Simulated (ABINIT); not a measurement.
# SrTaNO2 (Pmm2): a self-consistent loop beyond G0W0, cycle by cycle

Wanted: G0W0 and self-consistent gaps of SrTaNO2 (Pmm2), with the cost of the cycles.

Calculated with ABINIT 10.8.3; LDA and many-body steps on it, plane waves.

### Step 1. The structure

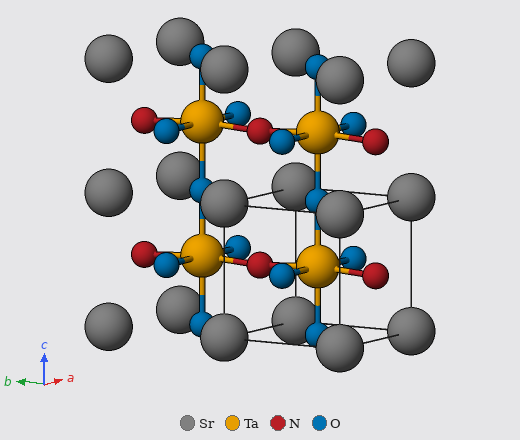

Start, viewed from a free direction; strontium grey, tantalum orange, nitrogen red, oxygen blue. 1×2×2 cells are drawn. Some periodic images of atoms are drawn too.

Coordinates:

```cif
data_structure
_symmetry_space_group_name_H-M 'P 1'
_symmetry_Int_Tables_number 1
_cell_length_a 4.0555
_cell_length_b 4.0979
_cell_length_c 4.0757
_cell_angle_alpha 90.000
_cell_angle_beta 90.000
_cell_angle_gamma 90.000
_cell_volume 67.73
loop_
_atom_site_label
_atom_site_type_symbol
_atom_site_fract_x
_atom_site_fract_y
_atom_site_fract_z
_atom_site_occupancy
Sr1 Sr 0.00000 0.00000 0.00446 1
Ta2 Ta 0.50000 0.50000 0.51132 1
N3 N 0.50000 0.00000 0.48114 1
O4 O 0.00000 0.50000 0.50484 1
O5 O 0.50000 0.50000 0.99824 1
```

The cell and positions are those that the Materials Project relaxed with its own functionals (PBE, PBE+U or r2SCAN), kept fixed. Spin-orbit coupling is left out unless a step names it.

### Step 2. Empty states on the mesh, 2×2×2 mesh, 70 bands

This step: ABINIT 10.8.3; DFT, LDA, plane waves, norm-conserving pseudopotentials.

The sums over transitions need many empty states on a uniform mesh; this step solves for them.

The input, run.abi:

```
acell 3*1.0 Angstrom
rprim 
  4.055456000000 0.000000000000 0.000000000000
  0.000000000000 4.097852000000 0.000000000000
  0.000000000000 0.000000000000 4.075672000000
ntypat 4
znucl 38 73 7 8
natom 5
typat 1 2 3 4 4
xred 
  0.000000000000 0.000000000000 0.004458000000
  0.500000000000 0.500000000000 0.511321000000
  0.500000000000 0.000000000000 0.481143000000
  0.000000000000 0.500000000000 0.504843000000
  0.500000000000 0.500000000000 0.998236000000
pp_dirpath "pseudos"
pseudos "Sr.upf, Ta.upf, N.upf, O.upf"
ecut 36
ngkpt 2 2 2
nshiftk 1
shiftk 0 0 0
kptopt 1
chksymbreak 0
iscf -2
irdden 1
istwfk *1
nband 70
nbdbuf 6
tolwfr 1e-09
nstep 60
prtvol 0
indata_prefix "in"
outdata_prefix "out"
tmpdata_prefix "tmp"
```

On the command line:

```
> OMP_NUM_THREADS=1 mpirun -n 8 abinit run.abi > log
```

Numbers of over 12 decimals in the logs are rounded to 6 here.

Output:

```text
.Version 10.8.3 of ABINIT. v10.8.2 released Aug 2026.

 Symmetries : space group Pm m 2 (# 25); Bravais oP (primitive ortho.)
[... echo of the input left out ...]
== DATASET  1 ==================================================================
-   mpi_nproc: 8, omp_nthreads: 1 (-1 if OMP is not activated)

--- !DatasetInfo
iteration_state: {dtset: 1, }
dimensions: {natom: 5, nkpt: 8, mband: 70, nsppol: 1, nspinor: 1, nspden: 1, mpw: 4732, }
cutoff_energies: {ecut:  36.0, pawecutdg:  -1.0, }
[...]
1.24868    1.25870    1.28367    1.28749    1.29667    1.34332    1.34928    1.39576
   1.41258    1.41793    1.41963    1.50334    1.51233    1.51512    1.52795    1.56791
   1.58027    1.60764    1.61600    1.63489    1.63647    1.65519
 prteigrs : prtvol=0 or 1, do not print more k-points.

== END DATASET(S) ==============================================================
================================================================================

 -outvars: echo values of variables after computation  --------
            nband          70
             nkpt           8
          spgroup          25
 [... the other variables as echoed above ...]

 Calculation completed.
```

Wall time 13 s (8 MPI ranks of Arm Neoverse V1, shared host); peak memory 0.58 GiB.

This step gave:

* gap: 0.7105 eV
* k of the valence top: 0, 0, 0.5
* k of the conduction bottom: 0, 0, 0
* least direct gap: 0.9023 eV
* k points computed: 8
* lowest point of the top converged band, above the valence top: 32.99 eV

On this mesh the gap is 0.710 eV.

The density comes from a self-consistent run that is not shown.

### Step 3. Screening, 2×2×2 mesh, 64 bands, screening to 106.1 eV

The RPA dielectric matrix is built and inverted for each q.

This step: RPA screening on LDA, plane waves, norm-conserving pseudopotentials.

Changes to run.abi since step 2:

```diff
@@ -23,10 +23,11 @@
 chksymbreak 0
-iscf -2
-irdden 1
 istwfk *1
-nband 70
-nbdbuf 6
-tolwfr 1e-09
-nstep 60
-prtvol 0
+occopt 1
+irdwfk 1
+optdriver 3
+nband 64
+ecuteps 3.9
+inclvkb 2
+awtr 1
+symchi 1
 indata_prefix "in"
```

Output:

```text
.Version 10.8.3 of ABINIT. v10.8.2 released Aug 2026.

 Symmetries : space group Pm m 2 (# 25); Bravais oP (primitive ortho.)
[... echo of the input left out ...]
== DATASET  1 ==================================================================
-   mpi_nproc: 8, omp_nthreads: 1 (-1 if OMP is not activated)

--- !DatasetInfo
iteration_state: {dtset: 1, }
dimensions: {natom: 5, nkpt: 8, mband: 64, nsppol: 1, nspinor: 1, nspden: 1, mpw: 4732, }
cutoff_energies: {ecut:  36.0, pawecutdg:  -1.0, }
electrons: {nelect:   4.00000000E+01, charge:   0.00000000E+00, occopt:   1.00000000E+00, tsmear:   1.00000000E-02, }

 SCREENING: Calculation of the susceptibility and dielectric matrices

 Based on a program developped by R.W. Godby, V. Olevano, G. Onida, and L. Reining.
 Incorporated in ABINIT by V. Olevano, G.-M. Rignanese, and M. Torrent.
.Using double precision arithmetic ; gwpc =  8

[... cell and pseudopotentials left out ...]
--------------------------------------------------------------------------------

 ==== K-mesh for the wavefunctions ====
 Number of points in the irreducible wedge :     8
[... list of points left out ...]
 Together with  4 symmetry operations and time-reversal symmetry
 yields     8 points in the full Brillouin Zone.

 ==== Q-mesh for the screening function ====
 Number of points in the irreducible wedge :     8
[... list of points left out ...]
 Together with  4 symmetry operations and time-reversal symmetry
 yields     8 points in the full Brillouin Zone.

 setmesh: FFT mesh size selected  =    27x   27x   27
          total number of points  =        19683

 vcoul_init : cutoff-mode = AUXILIARY_FUNCTION
 q-points for optical limit:   1
     1)      0.000010    0.000020    0.000030

- screening: taking advantage of time-reversal symmetry
- Maximum band index for partially occupied states nbvw = 20
- Remaining bands to be divided among processors   nbcw = 44
- Number of bands treated by each node ~5

 Number of electrons calculated from density =   40.0000; Expected =   40.0000
 average of density, n =  0.087512
 r_s =    1.3973
 omega_plasma =   28.5358 [eV]

 calculating chi0 at frequencies [eV] :
  1    0.000000E+00    0.000000E+00
  2    0.000000E+00    2.853578E+01

--------------------------------------------------------------------------------
  q-point number  1        q = ( 0.000000, 0.000000, 0.000000) [r.l.u.]
--------------------------------------------------------------------------------
[... chi0 elements left out ...]
 For q-point:  0.000010 0.000020 0.000030
  dielectric constant =  24.3791
  dielectric constant without local fields =  27.7334

  Average fulfillment of the sum rule on Im[epsilon] for q-point    1 :     47.40  [%]
[... wings left out ...]
  q-point number  2        q = ( 0.500000, 0.000000, 0.000000) [r.l.u.]
--------------------------------------------------------------------------------
[... chi0 elements left out ...]
  Average fulfillment of the sum rule on Im[epsilon] for q-point    2 :     60.25  [%]

 [... 6 further q-points ...]
```

Run time: 9.7 s. Hardware: 8 MPI ranks; peak memory 1.3 GiB.

This step gave:

* ε∞ with local fields, on this mesh, along the program's q direction: 24.38
* the same without local fields: 27.73
* plasma frequency: 28.54 eV
* plane waves in the screening matrix: 171

Local fields lower ε∞ by 12 %. On a Γ-centred mesh this coarse the value itself is usually too large, while a short band sum pulls it down.

### Step 4. G0W0

The self-energy is evaluated for the states that the input lists, and the levels follow from it, in one-shot runs by the linearised quasiparticle equation.

This step: G0W0 on LDA, plane waves, norm-conserving pseudopotentials.

Changes to run.abi since step 3:

```diff
@@ -26,8 +26,17 @@
 irdwfk 1
-optdriver 3
+optdriver 4
 nband 64
+gwcalctyp 0
+ecutsigx 36
+symsigma 1
+nkptgw 2
+kptgw 
+  0.0000000000 0.0000000000 0.5000000000
+  0.0000000000 0.0000000000 0.0000000000
+bdgw 
+  19 22
+  19 22
 ecuteps 3.9
-inclvkb 2
-awtr 1
-symchi 1
+irdscr 1
+ppmodel 1
 indata_prefix "in"
```

Output:

```text
.Version 10.8.3 of ABINIT. v10.8.2 released Aug 2026.

 Symmetries : space group Pm m 2 (# 25); Bravais oP (primitive ortho.)
[... echo of the input left out ...]
== DATASET  1 ==================================================================
-   mpi_nproc: 8, omp_nthreads: 1 (-1 if OMP is not activated)

--- !DatasetInfo
iteration_state: {dtset: 1, }
dimensions: {natom: 5, nkpt: 8, mband: 64, nsppol: 1, nspinor: 1, nspden: 1, mpw: 4732, }
cutoff_energies: {ecut:  36.0, pawecutdg:  -1.0, }
electrons: {nelect:   4.00000000E+01, charge:   0.00000000E+00, occopt:   1.00000000E+00, tsmear:   1.00000000E-02, }

 SIGMA: Calculation of the GW corrections

 Based on a program developped by R.W. Godby, V. Olevano, G. Onida, and L. Reining.
 Incorporated in ABINIT by V. Olevano, G.-M. Rignanese, and M. Torrent.
.Using double precision arithmetic ; gwpc =  8

[... cell and pseudopotentials left out ...]
--------------------------------------------------------------------------------

 ==== K-mesh for the wavefunctions ====
 Number of points in the irreducible wedge :     8
[... list of points left out ...]
 Together with  4 symmetry operations and time-reversal symmetry
 yields     8 points in the full Brillouin Zone.

 ==== Q-mesh for screening function ====
 Number of points in the irreducible wedge :     8
[... list of points left out ...]
 Together with  4 symmetry operations and time-reversal symmetry
 yields     8 points in the full Brillouin Zone.

 vcoul_init : cutoff-mode = AUXILIARY_FUNCTION
 q-points for optical limit:   1
     1)      0.000010    0.000020    0.000030
 setmesh: FFT mesh size selected  =    45x   45x   45
          total number of points  =        91125

 Number of electrons calculated from density =   40.0000; Expected =   40.0000
 average of density, n =  0.087512
 r_s =    1.3973
 omega_plasma =   28.5358 [eV]

 === KS Band Gaps ===
  >>>> For spin  1
   Minimum direct gap =   0.9024 [eV], located at k-point      :   0.0000  0.0000  0.0000
   Fundamental gap    =   0.7104 [eV], Top of valence bands at :   0.0000  0.0000  0.5000
                                       Bottom of conduction at :   0.0000  0.0000  0.0000
 SIGMA fundamental parameters:
 PLASMON POLE MODEL  1
 number of plane-waves for SigmaX                 4729
 number of plane-waves for SigmaC and W            171
 number of plane-waves for wavefunctions          4729
 number of bands                                    64
 number of independent spin polarizations            1
 number of spinorial components                      1
 number of k-points in IBZ                           8
 number of q-points in IBZ                           8
 number of symmetry operations                       4
 number of k-points in BZ                            8
 number of q-points in BZ                            8
 number of frequencies for dSigma/dE                 9
 frequency step for dSigma/dE [eV]                0.25
 number of omega for Sigma on real axis              0
 max omega for Sigma on real axis  [eV]           0.00
 zcut for avoiding poles [eV]                     0.10

 EPSILON^-1 parameters (SCR file):
 dimension of the eps^-1 matrix on file            171
 dimension of the eps^-1 matrix used               171
 number of plane-waves for wavefunctions          4729
 number of bands                                    64
 number of q-points in IBZ                           8
 number of frequencies                               2
 number of real frequencies                          1
 number of imag frequencies                          1

 matrix elements of self-energy operator (all in [eV])

 Perturbative Calculation

--- !SelfEnergy_ee
iteration_state: {dtset: 1, }
kpoint     : [   0.000,    0.000,    0.500, ]
spin       : 1
KS_gap     :    1.137
QP_gap     :    2.099
Delta_QP_KS:    0.962
data: !SigmaeeData |
     Band     E0 <VxcDFT>   SigX SigC(E0)      Z dSigC/dE  Sig(E)    E-E0       E
       19   7.064 -16.062 -19.457   4.100   0.775  -0.290 -15.515   0.547   7.610
       20   7.802 -18.075 -21.819   4.594   0.773  -0.293 -17.417   0.657   8.460
       21   8.939 -14.907  -8.894  -4.017   0.811  -0.232 -13.287   1.619  10.558
       22  11.146 -17.463 -11.069  -4.103   0.789  -0.268 -15.656   1.807  12.953

--- !SelfEnergy_ee
iteration_state: {dtset: 1, }
kpoint     : [   0.000,    0.000,    0.000, ]
spin       : 1
KS_gap     :    0.902
QP_gap     :    1.755
Delta_QP_KS:    0.853
data: !SigmaeeData |
     Band     E0 <VxcDFT>   SigX SigC(E0)      Z dSigC/dE  Sig(E)    E-E0       E
       19   7.595 -16.259 -19.414   3.931   0.775  -0.291 -15.658   0.601   8.196
       20   7.610 -17.146 -20.092   3.871   0.783  -0.277 -16.422   0.724   8.334
       21   8.513 -14.565  -8.585  -4.041   0.813  -0.230 -12.988   1.577  10.089
       22   8.638 -14.463  -8.612  -3.931   0.815  -0.228 -12.899   1.564  10.202

== END DATASET(S) ==============================================================
================================================================================

 -outvars: echo values of variables after computation  --------
           etotal      0.0000000000E+00
            nband          64
             nkpt           8
          spgroup          25
 [... the other variables as echoed above ...]

 Calculation completed.
```

It took 4.9 s on 8 MPI ranks; peak memory 0.37 GiB; 39 s of CPU time.

This step gave:

| Quantity | Value |
| --- | --- |
| G0W0 gap on the points computed | 1.629 eV |
| starting gap on the mesh | 0.7105 eV |
| k of the valence top | 0, 0, 0.5 |
| k of the conduction bottom | 0, 0, 0 |
| Z at the valence top | 0.773 |
| Z at the conduction bottom | 0.813 |
| least direct G0W0 gap on the computed points | 1.755 eV |

The gap on the mesh goes from 0.71 eV to 1.63 eV, a correction of +0.92 eV.

### Step 5. evGW0, cycle 1

This step: evGW0 on LDA, plane waves, norm-conserving pseudopotentials.

Changes to run.abi since step 4:

```diff
@@ -28,12 +28,24 @@
 nband 64
-gwcalctyp 0
+gwcalctyp 10
 ecutsigx 36
 symsigma 1
-nkptgw 2
+nkptgw 8
 kptgw 
+  0.0000000000 0.0000000000 0.0000000000
+  0.5000000000 0.0000000000 0.0000000000
+  0.0000000000 0.5000000000 0.0000000000
+  0.5000000000 0.5000000000 0.0000000000
   0.0000000000 0.0000000000 0.5000000000
-  0.0000000000 0.0000000000 0.0000000000
+  0.5000000000 0.0000000000 0.5000000000
+  0.0000000000 0.5000000000 0.5000000000
+  0.5000000000 0.5000000000 0.5000000000
 bdgw 
-  19 22
-  19 22
+  12 24
+  12 24
+  12 24
+  12 24
+  12 24
+  12 24
+  12 24
+  12 24
 ecuteps 3.9
```

Output:

```text
.Version 10.8.3 of ABINIT. v10.8.2 released Aug 2026.

 Symmetries : space group Pm m 2 (# 25); Bravais oP (primitive ortho.)
[... echo of the input left out ...]
== DATASET  1 ==================================================================
-   mpi_nproc: 8, omp_nthreads: 1 (-1 if OMP is not activated)

--- !DatasetInfo
iteration_state: {dtset: 1, }
dimensions: {natom: 5, nkpt: 8, mband: 64, nsppol: 1, nspinor: 1, nspden: 1, mpw: 4732, }
cutoff_energies: {ecut:  36.0, pawecutdg:  -1.0, }
electrons: {nelect:   4.00000000E+01, charge:   0.00000000E+00, occopt:   1.00000000E+00, tsmear:   1.00000000E-02, }

 SIGMA: Calculation of the GW corrections

 Based on a program developped by R.W. Godby, V. Olevano, G. Onida, and L. Reining.
 Incorporated in ABINIT by V. Olevano, G.-M. Rignanese, and M. Torrent.
.Using double precision arithmetic ; gwpc =  8

[... cell and pseudopotentials left out ...]
--------------------------------------------------------------------------------

 ==== K-mesh for the wavefunctions ====
 Number of points in the irreducible wedge :     8
[... list of points left out ...]
 Together with  4 symmetry operations and time-reversal symmetry
 yields     8 points in the full Brillouin Zone.

 ==== Q-mesh for screening function ====
 Number of points in the irreducible wedge :     8
[... list of points left out ...]
 Together with  4 symmetry operations and time-reversal symmetry
 yields     8 points in the full Brillouin Zone.

 vcoul_init : cutoff-mode = AUXILIARY_FUNCTION
 q-points for optical limit:   1
     1)      0.000010    0.000020    0.000030
 setmesh: FFT mesh size selected  =    45x   45x   45
          total number of points  =        91125

 Number of electrons calculated from density =   40.0000; Expected =   40.0000
[...]
spin       : 1
KS_gap     :    3.620
QP_gap     :    4.843
Delta_QP_KS:    1.223
data: !SigmaeeData |
     Band     E_DFT   <VxcDFT>   E(N-1)  <Hhartree>   SigX  SigC[E(N-1)]    Z     dSigC/dE  Sig[E(N)]  DeltaE  E(N)_pert E(N)_diago
[...]
--- !SelfEnergy_ee
iteration_state: {dtset: 1, }
kpoint     : [   0.500,    0.500,    0.500, ]
spin       : 1
KS_gap     :    4.808
QP_gap     :    6.110
Delta_QP_KS:    1.301
data: !SigmaeeData |
     Band     E_DFT   <VxcDFT>   E(N-1)  <Hhartree>   SigX  SigC[E(N-1)]    Z     dSigC/dE  Sig[E(N)]  DeltaE  E(N)_pert E(N)_diago
[...]
23    12.752   -12.023    12.752    24.775    -6.178    -4.047     0.836    -0.196   -10.520     1.503    14.256    15.042
       24    13.176   -16.561    13.176    29.738    -9.964    -4.309     0.789    -0.268   -14.757     1.805    14.981    15.465

 New Fermi energy :        3.510300E-01 Ha ,    9.552013E+00 eV

 === QP Band Gaps ===
  >>>> For spin  1
   Minimum direct gap =   1.9169 [eV], located at k-point      :   0.0000  0.0000  0.0000
   Fundamental gap    =   1.7996 [eV], Top of valence bands at :   0.0000  0.0000  0.5000
                                       Bottom of conduction at :   0.0000  0.0000  0.0000

 writing QP data on file : out_QPS

 Convergence of QP corrections
 >>>>> For spin  1 <<<<<
.  kptgw no:  1; Maximum DeltaE = (   0.000   0.000) for band index: 10
.  kptgw no:  2; Maximum DeltaE = (   1.142  -0.000) for band index: 11
.  kptgw no:  3; Maximum DeltaE = (   0.103   0.000) for band index: 13
[...]
.  kptgw no:  7; Maximum DeltaE = (   1.835  -0.010) for band index: 10
.  kptgw no:  8; Maximum DeltaE = (   1.734  -0.001) for band index: 10

== END DATASET(S) ==============================================================
================================================================================

 -outvars: echo values of variables after computation  --------
           etotal      0.0000000000E+00
            nband          64
             nkpt           8
          spgroup          25
 [... the other variables as echoed above ...]

 Calculation completed.
```

Wall time 19 s (8 MPI ranks); peak memory 2.2 GiB; 2.5 min of CPU time.

This step gave:

* quasiparticle gap on the mesh: 1.800 eV
* gap of the density functional on the mesh: 0.7105 eV
* k of the valence top: 0, 0, 0.5
* k of the conduction bottom: 0, 0, 0
* Z at the valence top: 0.773
* Z at the conduction bottom: 0.813
* least direct quasiparticle gap on the computed points: 1.917 eV

Against G0W0 in ABINIT (2×2×2 mesh, 64 bands, screening to 106.1 eV, Godby-Needs plasmon pole), the gap moves by +0.171 eV. This first cycle still uses the starting levels; it takes the full correction, at all points of the mesh, and its linearised value is 1.629 eV.

### Step 6. evGW0, cycle 2

The corrected levels of the last cycle go back in.

Changes to run.abi since step 5:

```diff
@@ -53,2 +53,3 @@
 ppmodel 1
+irdqps 1
 indata_prefix "in"
```

Output:

```text
.Version 10.8.3 of ABINIT. v10.8.2 released Aug 2026.

 Symmetries : space group Pm m 2 (# 25); Bravais oP (primitive ortho.)
[... echo of the input left out ...]
== DATASET  1 ==================================================================
-   mpi_nproc: 8, omp_nthreads: 1 (-1 if OMP is not activated)

--- !DatasetInfo
iteration_state: {dtset: 1, }
dimensions: {natom: 5, nkpt: 8, mband: 64, nsppol: 1, nspinor: 1, nspden: 1, mpw: 4732, }
cutoff_energies: {ecut:  36.0, pawecutdg:  -1.0, }
[...]
.  kptgw no:  3; Maximum DeltaE = (   0.024   0.001) for band index: 13
[...]
.  kptgw no:  7; Maximum DeltaE = (   0.047  -0.008) for band index: 13
.  kptgw no:  8; Maximum DeltaE = (  -0.042  -0.010) for band index: 13

== END DATASET(S) ==============================================================
================================================================================

 -outvars: echo values of variables after computation  --------
           etotal      0.0000000000E+00
            nband          64
             nkpt           8
          spgroup          25
 [... the other variables as echoed above ...]

 Calculation completed.
```

The job ended after 19 s (8 MPI ranks; peak memory 2.2 GiB; 2.5 min of CPU time).

This step gave:

```
quasiparticle gap on the mesh                         : 1.755 eV
gap of the density functional on the mesh             : 0.7105 eV
k of the valence top                                  : 0, 0, 0.5
k of the conduction bottom                            : 0, 0, 0
least direct quasiparticle gap on the computed points : 1.873 eV
```

Against the cycle before, the gap moves by −0.045 eV.

(Part 1 of 3 ends here.)

[Paths, hosts, dates, memory and timing lines, banners, echoed tables and standing remarks are left out of the program output.]

[Logs are printed without paths, hosts, clocks, repeated set-up lines and the standing remarks that a program may print on its own settings, such as how far it seeks lower states.]

[Runs of the session that timed out or met a known fault of the program may be left out.]

[Hosts, paths, dates, database ids (printed as entryN), source tags and the programs' standing remarks are cut or masked in the printed files.]

[G0W0 gaps are taken among the corrected bands and points alone; a level outside them can change the order at an edge.]

[Where the unnamed code stands beside ABINIT at settings called matched, ABINIT's density can come from a denser mesh and the files from another edition; pairs whose starting gaps differed by over 0.03 eV were left out, so agreement reads better than it is.]
